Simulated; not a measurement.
# Which axis? Three views of KAgF₄

KAgF₄ (space group I4/mcm, No. 140), a = 5.630 Å and c = 11.378 Å. This is the relaxed structure, by LDA.

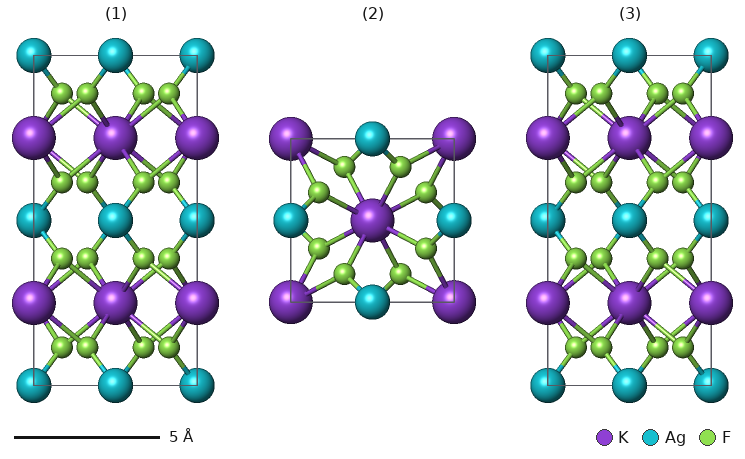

## Exercises

1. Which panel looks down c?

## Answers

1. Panel (2). Down c the outline of a tetragonal cell is a square, 5.63 Å on a side. The other two show rectangles of 5.63 by 11.38 Å.

Atoms that lie behind one another merge in such a view: the 38 balls drawn show at 31 places down a, 31 places down b and 17 places down c.

Whether KAgF₄ takes this structure at room conditions isn't tested here.

Measured cost: 2.1 min on 1 thread of Intel Xeon Platinum 8488C (Sapphire Rapids), shared host (cell relaxation, LDA, KAgF4, 12 atoms, k-mesh 7×7×7, cutoff 420 eV).
